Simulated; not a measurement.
**Run report: Zr$_{6}$Ag$_{2}$H, single-point calculation**

The run: single-point calculation of Zr$_{6}$Ag$_{2}$H (P4/mmm, 9 atoms in the cell). Method and program: DFT, PBE, dispersion d3bj, plane waves, PAW, no spin polarisation.

The structure derives from an entry of the Crystallography Open Database. Figures and captions count atoms from 1; the log counts them from 0 in places.

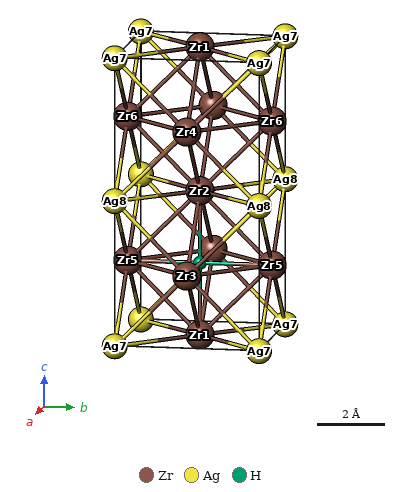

**Figure 1.** The structure (ball-and-stick view of the cell of the calculation, seen slightly off an axis; atoms are numbered from 1 in the order of the input).

**The input**
```yaml
crystal:
  lattice:
    - [4.4255741858, 0.0, 0.0]
    - [0.0, 4.4255741858, 0.0]
    - [0.0, 0.0, 8.8427781523]
  atoms:
    - { symbol: Zr, position: [0.5, 0.5, -0.0001240677] }
    - { symbol: Zr, position: [0.5, 0.5, 0.5001240677] }
    - { symbol: Zr, position: [0.0, 0.5, 0.25] }
    - { symbol: Zr, position: [0.0, 0.5, 0.75] }
    - { symbol: Zr, position: [0.5, 0.0, 0.25] }
    - { symbol: Zr, position: [0.5, 0.0, 0.75] }
    - { symbol: Ag, position: [0.0, 0.0, -0.001913006] }
    - { symbol: Ag, position: [0.0, 0.0, 0.501913006] }
    - { symbol: H, position: [0.5, 0.5, 0.25] }
basis:
  ecutwfc: 420
kpoints:
  mp_grid: { grid: [8, 8, 4] }
hamiltonian:
  xc: pbe
  dispersion: d3bj
scf:
  occupations: { method: gaussian, width: 0.1 }
output:
  forces: true
  eigenvalues: true
  stress: true
```

Run on 2 threads of Arm Neoverse V2, 24 GiB of memory available, shared host.

Command:
```bash
dft run input.yaml --threads 2 --pin off --max-ram 5120MiB --backend cpu --events-out ev --progress --plain --runs-dir out
```

**What the program printed**
```
Engine: dft, aarch64-unknown-linux-gnu
Pseudopotentials: kind: paw
Pseudopotential: Zr, paw, valence charge 12, recommended cutoff 420 eV (normal), Zr.paw
Pseudopotential: Ag, paw, valence charge 19, recommended cutoff 420 eV (normal), Ag.paw
Pseudopotential: H, paw, valence charge 1, recommended cutoff 420 eV (normal), H.paw
Functional definition: PBE
  parameter kappa = 0.804
  parameter beta = 0.06672455060314922
  exchange = pbe_x(kappa = kappa, mu = beta*pi^2/3)
  correlation = pbe_c(beta = beta)
Crystal: 9 atoms, lattice volume = 173.192 Å³
Basis set: ecut = 420 eV, 3429 PW (Γ), exchange–correlation on 60×60×120 points (8 copies of the dense FFT grid, shifted against one another)
Bands: 67, of which v1, the nominal top of the filled ones, is band 56 counted from 1 (55 counted from 0)
Symmetry: 16 space group operations
Space group: P4/mmm (ITA 123), of the structure as read, at distance tolerance 5.6e-5 Å
k-points: 45 of 256
Non-local potential: Zr, projectors of the file, l = 0: 3, l = 1: 2, l = 2: 2, l = 3: 2
Non-local potential: Ag, projectors of the file, l = 0: 3, l = 1: 2, l = 2: 2, l = 3: 1
Non-local potential: H, projectors of the file, l = 0: 2, l = 1: 1
PAW form: soft (Blöchl's): semilocal exchange-correlation on the pseudo side does not see the compensation charge
PAW one-centre angular grid: Zr, 590 points (default); XC on 64 Gauss nodes
PAW one-centre angular grid: Ag, 590 points (default); XC on 64 Gauss nodes
PAW one-centre angular grid: H, 110 points (default); XC on 64 Gauss nodes
Initial density: superposition of atomic densities (neutral atoms: chi_scale 0, normalization atom), corrected by the library's trained network
Initial wavefunctions: pseudopotential atomic-orbital guess
Functional: x = pbe(κ = 0.804, μ = 0.2195149727645171), c = pbe(β = 0.06672455060314922)
SCF iter   1: F=—  HF=-40305.145999 eV  |F-HF|=—  |Δ(HF+E_count)|=         —  Δρ=2.71e-3  dr2=2.35e-2  ethr=1.77e-3  ⟨swp⟩=4.4  Hψ=9213  notcnv=0
preconditioner: auto → Kerker (q_TF=auto, 2.533 Å⁻¹)  [metal: Δε(μ)=0.014 eV  Ē_g=4.618 eV  σ=0.100 eV  W_gap=0.08  n_scr=46 (ndim 8)  ℏωp=19.3 eV  f_vac=0.000  D(μ)=10.52/eV (n_scr^D=116)]
SCF iter   2: F=—  HF=-40305.146843 eV  |F-HF|=—  |Δ(HF+E_count)|=   8.44e-4  Δρ=1.63e-3  dr2=7.39e-3  ethr=2.12e-5  ⟨swp⟩=2.0  Hψ=3813  notcnv=0
SCF iter   3: F=—  HF=-40305.146237 eV  |F-HF|=—  |Δ(HF+E_count)|=   6.06e-4  Δρ=3.10e-4  dr2=2.02e-4  ethr=6.66e-6  ⟨swp⟩=2.0  Hψ=3861  notcnv=0
SCF iter   4: F=—  HF=-40305.146218 eV  |F-HF|=—  |Δ(HF+E_count)|=   1.84e-5  Δρ=1.07e-4  dr2=1.56e-5  ethr=1.82e-7  ⟨swp⟩=2.0  Hψ=3813  notcnv=0
SCF iter   5: F=—  HF=-40305.146358 eV  |F-HF|=—  |Δ(HF+E_count)|=   1.39e-4  Δρ=3.11e-5  dr2=1.56e-6  ethr=1.41e-8  ⟨swp⟩=2.2  Hψ=5054  notcnv=0
SCF iter   6: F=-40305.146358 eV  HF=-40305.146358 eV  |F-HF|=2.17e-8  |Δ(HF+E_count)|=   1.16e-7  Δρ=6.65e-6  dr2=9.40e-8  ethr=9.01e-11  ⟨swp⟩=7.0  Hψ=12385  notcnv=0
SCF 1 converged in 6 iterations: F = -40305.146358 eV  dr2 = 9.40e-8
  greatest PAW one-centre occupation: 1.001 electrons in one spin orbital (limit 2), on the Ag atom at site 7 (counted from 0), in its partial waves of l = 0
SCF converged after 6 iterations
Free energy (F): -40305.146358 eV
Harris-Foulkes:  -40305.146358 eV  (|F-HF|=2.17e-8)
Internal energy: -40305.095030 eV  (E = F + TS)
E sigma→0 (E₀):  -40305.120694 eV
Entropy (-TS):   -0.051328 eV (-5.703 meV/atom)
Fermi energy:    14.620681 eV
--- Per-component energies (eV) ---
  E_band       = -1091.885065
  E_kinetic    = 3065.611752
  E_local      = -9154.827544  (includes V_loc(G=0)·N_el)
  E_nonlocal   = 640.099739
  E_hartree    = 3643.196235
  E_xc         = -1350.688233
  E_vxc        = -1629.911746  (∫ρ·V_xc dr)
  E_paw        = -25524.468826  (= ΣΔE_a)
  E_vpaw       = -1299.252627  (= ΣTr[D̂ρ^β])
  E_aug_tail   = -0.000400  (compensation charges beyond the density's cutoff)
  E_ewald      = -11619.516268
  E_disp       = -4.501483  (pairwise vdW)
  E_smearing   = -0.051328  (= −TS)
  E_closure    = 0.000000  (closes the sum)
  Σ components = -40305.146358   (vs F -40305.146358, Δ=0.00e0)
--- Forces (eV/Å), atoms counted from 1 ---
  atom   1  Zr     0.00000000     0.00000000     0.00143006
  atom   2  Zr     0.00000000     0.00000000    -0.00143006
  atom   3  Zr     0.00000000    -0.00000000     0.00000000
  atom   4  Zr     0.00000000    -0.00000000     0.00000000
  atom   5  Zr     0.00000000     0.00000000     0.00000000
  atom   6  Zr     0.00000000    -0.00000000     0.00000000
  atom   7  Ag     0.00000000     0.00000000     0.00915887
  atom   8  Ag     0.00000000     0.00000000    -0.00915887
  atom   9  H      0.00000000     0.00000000     0.00000000
  max |Σ_I F_I| component: 1.73e-18 eV/Å
--- Stress (GPa, compression-positive) ---
       -4.332545       0.000000       0.000000
        0.000000      -4.332545       0.000000
        0.000000       0.000000      -4.360117
  P = ⅓ Tr σ = -4.3417 GPa (-43.417 kbar)
--- Band table (eV; the first three rows and the last of 45) ---
  k-point 0: bands = ["-77.5072", "-77.5072", "-40.9467", "-40.9467", "-40.9467", "-40.9467", "-40.9450", "-40.9447", "-33.9767", "-33.9129", "-33.8488", "-33.7999", "-33.7864", "-33.7770", "-12.3483", "-12.3483", "-12.3464", "-12.2019", "-12.2019", "-12.0191", "-11.9532", "-11.9233", "-11.9233", "-11.8732", "-11.8489", "-11.8489", "-11.8418", "-11.6395", "-11.6395", "-11.5532", "-11.5532", "-11.5532", "7.0488", "9.0745", "9.5809", "9.5813", "9.8348", "9.8359", "9.8359", "9.8689", "9.9020", "9.9604", "10.1463", "10.1463", "11.1574", "11.1938", "12.2655", "13.6118", "13.6965", "13.6965", "13.7444", "13.9780", "13.9780", "14.2602", "14.2657", "15.5358", "15.5674", "15.5674", "16.0308", "16.2012", "17.1407", "17.2605", "17.2605", "17.2937", "17.3337", "17.3337", "17.4835"]
  k-point 1: bands = ["-77.5072", "-77.5072", "-40.9467", "-40.9467", "-40.9467", "-40.9467", "-40.9450", "-40.9447", "-33.9706", "-33.9272", "-33.8343", "-33.7999", "-33.7926", "-33.7771", "-12.3318", "-12.3318", "-12.3215", "-12.2301", "-12.2301", "-12.1346", "-11.9051", "-11.9051", "-11.8715", "-11.8543", "-11.8543", "-11.8435", "-11.8273", "-11.6278", "-11.6278", "-11.5887", "-11.5660", "-11.5660", "7.0829", "9.1513", "9.6279", "9.6409", "9.7954", "9.8524", "9.8552", "9.8769", "9.8769", "9.9413", "10.0958", "10.0958", "10.3835", "11.7200", "12.5826", "13.6151", "13.7428", "13.7501", "13.7501", "13.9713", "13.9713", "14.0561", "14.3687", "15.1948", "15.6095", "15.6095", "16.0829", "16.6148", "16.6148", "16.6694", "17.0212", "17.2280", "17.6162", "17.6162", "17.6919"]
  k-point 2: bands = ["-77.5072", "-77.5072", "-40.9467", "-40.9467", "-40.9467", "-40.9467", "-40.9449", "-40.9448", "-33.9585", "-33.9455", "-33.8135", "-33.8071", "-33.7999", "-33.7771", "-12.2949", "-12.2949", "-12.2775", "-12.2775", "-12.2542", "-12.2427", "-11.8813", "-11.8813", "-11.8695", "-11.8667", "-11.8667", "-11.8456", "-11.6986", "-11.6768", "-11.6021", "-11.6021", "-11.5926", "-11.5926", "7.1185", "9.2721", "9.6675", "9.7364", "9.7468", "9.7942", "9.8942", "9.8981", "9.9506", "9.9768", "9.9768", "9.9868", "9.9868", "11.7190", "13.4180", "13.4369", "13.6184", "13.7412", "13.8456", "13.8456", "13.9162", "13.9162", "14.6899", "14.6999", "15.8835", "15.8835", "15.9975", "15.9975", "16.3911", "16.4659", "17.4460", "17.4547", "17.6078", "17.8705", "18.1346"]
  k-point 44: bands = ["-77.5072", "-77.5072", "-40.9470", "-40.9470", "-40.9470", "-40.9470", "-40.9448", "-40.9447", "-33.8608", "-33.8608", "-33.8480", "-33.8478", "-33.8392", "-33.8392", "-12.5815", "-12.4695", "-12.3056", "-12.2634", "-12.1824", "-12.1824", "-12.1716", "-12.1716", "-11.7098", "-11.7047", "-11.6910", "-11.6910", "-11.6785", "-11.6785", "-11.6120", "-11.5902", "-11.5657", "-11.5509", "9.3522", "9.7847", "9.8785", "9.8785", "9.8834", "9.8834", "9.9495", "10.1851", "10.1998", "10.3299", "10.3364", "11.1040", "11.1222", "12.7397", "12.7397", "12.9809", "12.9809", "13.0728", "13.8535", "14.4889", "14.4889", "14.6076", "14.6076", "14.6334", "14.6516", "15.1710", "15.5719", "15.5719", "15.5802", "15.5802", "15.9765", "15.9976", "17.3806", "17.3806", "17.6037"]
```

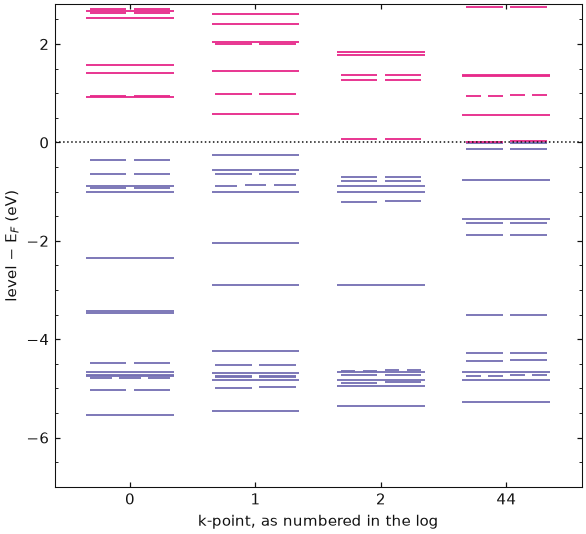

**Figure 2.** Kohn–Sham levels near the Fermi level (dotted) at the few k-points that the log prints; levels within 0.02 eV of each other stand side by side. The system is metallic on the full mesh.

**Results in brief**

```csv
quantity,value
outcome,converged
space group (tolerance 0.01 Å),P4/mmm (123)
electrons treated,111
free energy,−40305.1464 eV
Fermi energy,14.621 eV
gap on the k-point mesh,none (metallic)
pressure,−4.34 GPa
largest force (length of the vector),0.009 eV/Å
wall time,11 s (CPU time 21 s)
peak memory,0.69 GiB
```

**Remarks**

Settings chosen away from the usual ones: hamiltonian.dispersion set to d3bj.
